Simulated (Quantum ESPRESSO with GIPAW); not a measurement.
# Calculated ¹⁹F NMR of MgF₂

Sellaite (MgF₂), tetragonal, space group P4₂/mnm (No. 136). The magnetic shielding tensors come from a GIPAW calculation (PBE, Quantum ESPRESSO), after the atoms had been relaxed in the given cell. A straight line, fitted to 6 measured shifts of other solids with a scatter of 6.5 ppm, turns shielding into shift; the zero is CFCl₃. The spectrum is drawn from the tensors for spinning at 60 kHz in 11.7 T, with lines 2.0 ppm wide; couplings between nuclei are left out.

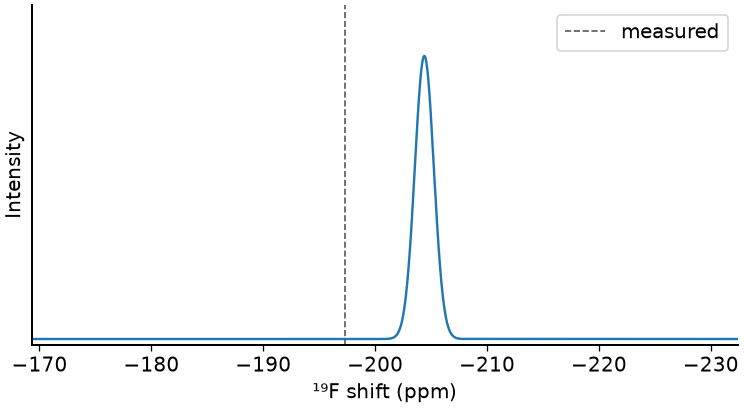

All F atoms are equivalent, each with three Mg at 1.98 to 2.00 Å.

Measured shift (dashed): −197.3 ppm, in “NMR parameters in alkali, alkaline earth and rare earth fluorides from first principle calculations” (2011, arXiv:1105.1645). The calculation misses it by 7.1 ppm.

The run (Quantum ESPRESSO's gipaw.x, NMR shieldings, PBE, MgF2, 6 atoms, k-mesh 4×4×5, cutoff 65 Ry) took 79 s on 4 MPI ranks of Intel Xeon Platinum 8488C (Sapphire Rapids), shared host. The earlier runs whose files it reads are not counted.

[This study's Quantum ESPRESSO runs used a patched development version (8.0dev).]
